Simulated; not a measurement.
# Neighbours in ScB₂, shell by shell

ScB₂ in the hexagonal space group P6/mmm; a = 3.143 Å and c = 3.522 Å. This is the relaxed structure, by PBE.

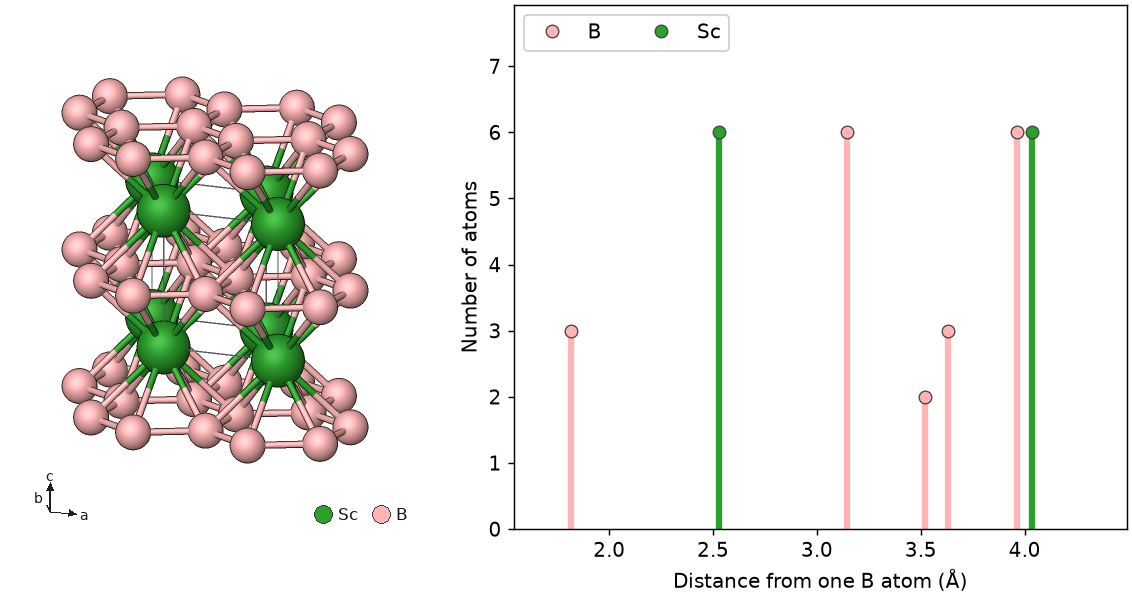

Counting outward from one B, the atoms come in shells: 3 B at 1.81 Å, 6 Sc at 2.53 Å, 6 B at 3.14 Å and 2 B at 3.52 Å. These are the distances at which a pair distribution function of the crystal peaks. The nearest atoms are B themselves.

| distance (Å) | element | atoms |
| --- | --- | --- |
| 1.815 | B | 3 |
| 2.529 | Sc | 6 |
| 3.143 | B | 6 |
| 3.522 | B | 2 |
| 3.630 | B | 3 |
| 3.962 | B | 6 |
| 4.034 | Sc | 6 |

Run time: 4.1 s on 4 threads of Arm Neoverse V1, shared host (cell relaxation, PBE, ScB2, 3 atoms, k-mesh 12×12×10, cutoff 420 eV).
